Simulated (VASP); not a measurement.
# Electronic density of states of Ge

Germanium (Ge) (space group Fd3̄m, No. 227); a = 5.664 Å. Computed with PBEsol in VASP (10 × 10 × 10 k-points). The cell was relaxed with PBEsol. Zero is the Fermi level.

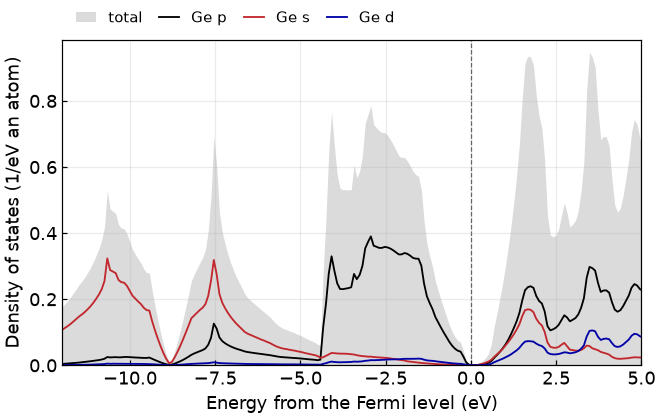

The density of states at the Fermi level is 7.5 × 10⁻⁵ per eV and atom; within 0.3 eV of it the states are mostly Ge p (about 55 %). That is little: over the 2 eV below, the mean is 0.29, so the Fermi level sits in a dip. Shares are parts of the total, and like the curves by orbital they count only what lies inside spheres round the atoms. Spin–orbit coupling isn't included.

Run time: 14 s on 2 MPI ranks of Intel Xeon Platinum 8259CL at 2.50GHz (Skylake/Cascade Lake), shared host (VASP, SCF and DOS, PBEsol, Ge, 2 atoms, k-mesh 10×10×10, cutoff 410 eV).
